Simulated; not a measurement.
# Relaxation around Mg on the Li site in LiMgVO₄

Mg on the Li site in LiMgVO₄, a crystal with space group Cmcm: neutral, in a supercell of 56 atoms whose total spin moment was set to 1 μB. The atoms were relaxed with PBEsol.

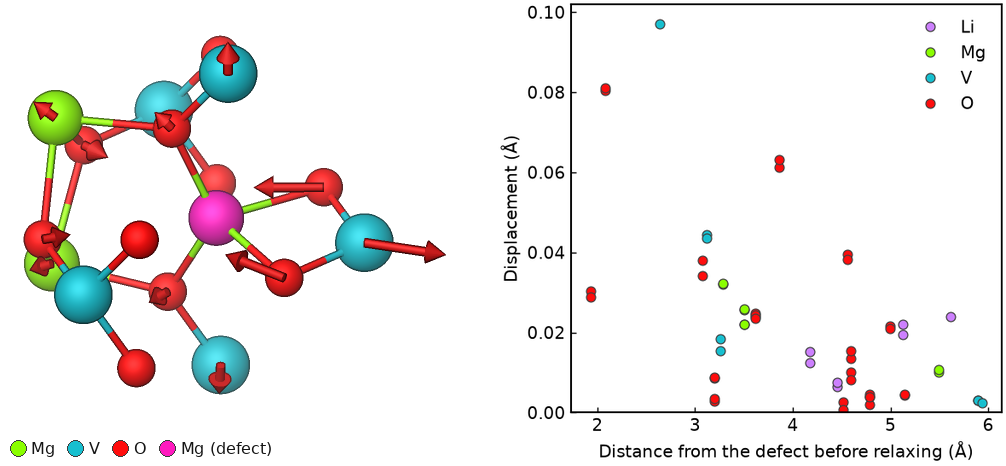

Left: the surroundings of the defect before relaxing, with arrows 15 times as long as the displacements. Right: how far each other atom moves.

The nearest neighbours of the Mg atom are four O. Some of them move toward it and others away: O from 1.93–2.08 Å to 1.95–2.02 Å. The largest displacement of another atom is 0.10 Å; beyond 4.2 Å, half the shortest distance between a defect and its periodic image, no atom moves by more than 0.04 Å.

Cost of the run (relaxation of atoms, PBEsol, spin-polarised, Li7Mg9V8O32, 56 atoms, k-mesh 1×1×1, cutoff 420 eV): 3.1 min of wall time on 4 threads of Arm Neoverse V1, shared host.
